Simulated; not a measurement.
# Infrared lines of AlP

AlP (space group F4̄3m, No. 216), with a = 5.451 Å. The modes were computed with LDA by linear response (a plane-wave cutoff of 420 eV and 8 × 8 × 8 k-points). Each line is drawn with a width of 12 cm⁻¹, chosen for the plot; the lines are those of transverse modes, and the longitudinal ones of polar modes lie higher.

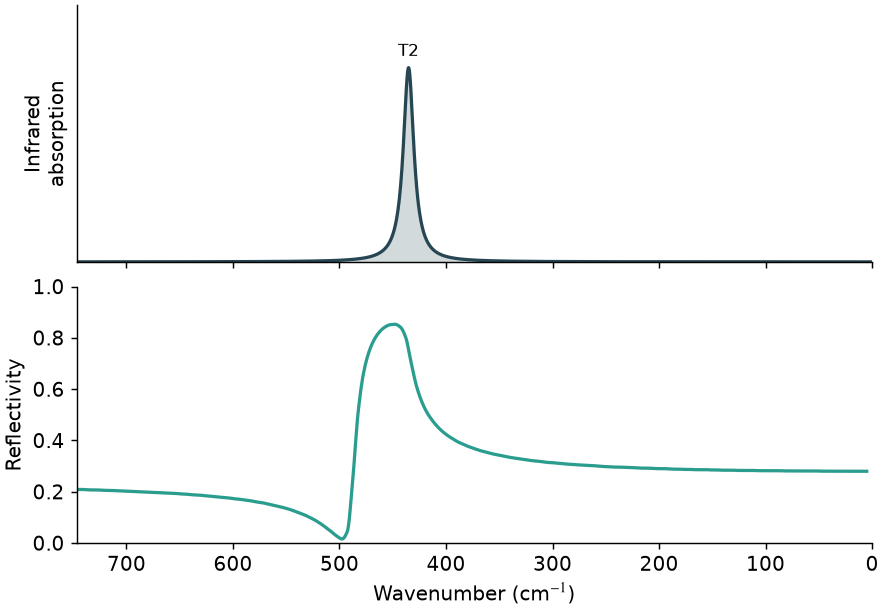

With two atoms in the primitive cell there are 3 optical modes. The two transverse ones lie at 435.1 cm⁻¹; the longitudinal one is lifted by its electric field. The vibrations raise the dielectric constant from 8.35 (electrons alone) to 10.55. By the Lyddane–Sachs–Teller relation the longitudinal partner of the single infrared mode then lies at 489 cm⁻¹. More than 80 % of the light is reflected from about 440 to 465 cm⁻¹: the reststrahlen band. The reflectivity treats each mode as an oscillator whose damping is assumed to be 2 % of its frequency.

Run time: 6.6 s on 4 threads of Arm Neoverse V1, shared host (DFPT phonons, LDA, AlP, 2 atoms, k-mesh 8×8×8, cutoff 420 eV).
